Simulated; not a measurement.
## SiH4SeO: single-point calculation

- system: SiH4SeO
- method: RHF-CCSD(T), frozen core/def2-TZVPP

The geometry comes from this level: PBE0-D4/def2-TZVP.

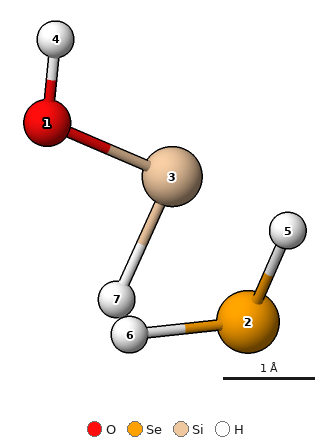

**Figure 1.** The structure as given in the input (ball-and-stick view, seen at a tilt; atoms are numbered from 1 in the order of the input). Bond lengths as drawn: H–O 0.96 Å, H–Se 1.47 Å, H–Si 1.53 Å and O–Si 1.68 Å.

**Input**
```yaml
crystal:
  periodic: [false, false, false]
  atoms:
    - {symbol: O, position_ang: [-1.296244, -0.815116, 0.557183]}
    - {symbol: Se, position_ang: [1.249396, 1.039251, -0.562133]}
    - {symbol: Si, position_ang: [0.292552, -1.321871, 0.326508]}
    - {symbol: H, position_ang: [-1.897686, -1.185175, -0.091884]}
    - {symbol: H, position_ang: [0.608913, 1.111808, -1.883266]}
    - {symbol: H, position_ang: [0.207882, 1.888854, 0.032599]}
    - {symbol: H, position_ang: [0.844204, -0.696377, 1.613453]}
basis:
  gaussian: {orbitals: def2-TZVPP}
correlation: {method: ccsd_t}
```

Command:
```bash
dft run in.yaml --threads 2 --pin off --events-out ev --progress --plain --max-ram 4352MiB
```

**What the program printed**
```
Functional definition: HF
  name "HF"
  cite "Fock, Z. Phys. 61, 126 (1930) doi:10.1007/BF01340294"
  parent pbe
  exchange = exact_x
  correlation = 0
1074 factors; integrals over basis functions are off by at most 9.3e-4 eV
mean field evaluation 1: about -75263.0096 eV, gradient 3.9e1 eV
mean field evaluation 2: about -75263.2218 eV, gradient 3.9e1 eV
mean field evaluation 4: about -75266.5494 eV, gradient 3.2e0 eV
mean field evaluation 8: about -75266.6127 eV, gradient 2.2e-1 eV
mean field evaluation 16: about -75266.6132 eV, gradient 1.5e-6 eV
mean field -75266.61315385 eV, -2765.9970158612 hartree, gradient 1.5e-6 eV, S^2 0.000000; 0 other end points of the search recorded, 0 dependent functions left out
15 core orbitals not correlated: weight in the atoms' cores, before any rotation towards them, 1.000 or more for the frozen orbitals, at most 0.000 for the correlated occupied ones
reference -75266.61315385 eV, -2765.9970158612 hartree; 15, 15 occupied and 147, 147 virtual orbitals, 1074 factors
second order -17.61969624 eV of doubles, -0.00000000 eV of singles
cycle   1  -17.85006075 eV  change   -2.3e-1 eV  update   9.8e-2
cycle   2  -18.34957297 eV  change   -5.0e-1 eV  update   3.1e-2
cycle   3  -18.44253364 eV  change   -9.3e-2 eV  update   1.7e-2
cycle   4  -18.42759247 eV  change    1.5e-2 eV  update   4.2e-3
cycle   5  -18.42738700 eV  change    2.1e-4 eV  update   1.9e-3
cycle   6  -18.42774552 eV  change   -3.6e-4 eV  update   5.8e-4
cycle   7  -18.42737146 eV  change    3.7e-4 eV  update   2.7e-4
cycle   8  -18.42736520 eV  change    6.3e-6 eV  update   9.4e-5
cycle   9  -18.42741275 eV  change   -4.8e-5 eV  update   4.0e-5
cycle  10  -18.42740004 eV  change    1.3e-5 eV  update   1.7e-5
```

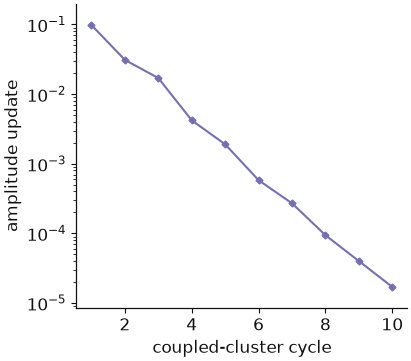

**Figure 2.** Convergence of the coupled-cluster equations: amplitude update against the coupled-cluster cycle. The residual falls at every step.

```
perturbative correction -0.67414777 eV, -0.0247744735 hartree
Total energy: -75285.71470166 eV, -2766.6989847957 hartree
```

**Key numbers**

```csv
quantity,value
outcome,converged
total energy,−75285.7147 eV
mean-field energy,−75266.6132 eV
CCSD correlation,−18.4274 eV
(T) correction,−0.6741 eV
T1 diagnostic,0.012
SCF solution under orbital rotations,stable
hardware,"2 threads of Arm Neoverse V2, 95 GiB of memory available, shared host"
wall time,66 s (CPU time 2.2 min)
peak memory,1.6 GiB
```
